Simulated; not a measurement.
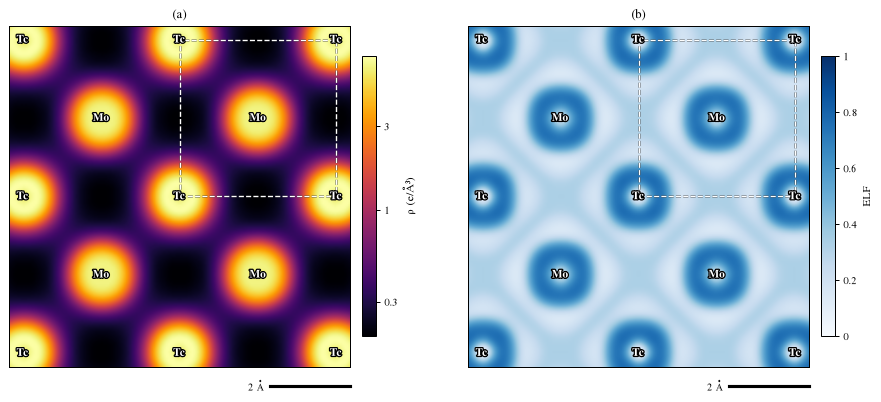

Figure. Tc3Mo. (a) valence electron density; (b) ELF on the (001) plane of the conventional cell.

Space group Pm-3m; a structure from a database of computed crystals, not necessarily the ambient phase; computed pressure about −14 GPa in this cell; computed without spin polarisation.

All numbers below come from DFT PBEsol, plane waves, PAW.

Core electrons are frozen (PAW), and the valence fields are smoothed inside the atomic spheres.

### Describe what can be read from this map.

The plane passes through Tc and Mo nuclei. Tc–Mo (2.77 Å): ρ at the midpoint is about 0.36 e/Å³; the ELF is about 0.30 at the midpoint. Between the atoms the lowest density in this plane is 0.19 e/Å³. The features right at Tc and Mo lie inside the PAW spheres, where the map follows smoothed inner orbitals and isn't to be read closely.

Time and hardware: the run behind this (4 atoms in its input) took 4 s on one thread of Intel Xeon 6975P-C (Granite Rapids). The host was shared, so the time is rough. The program was a development build.
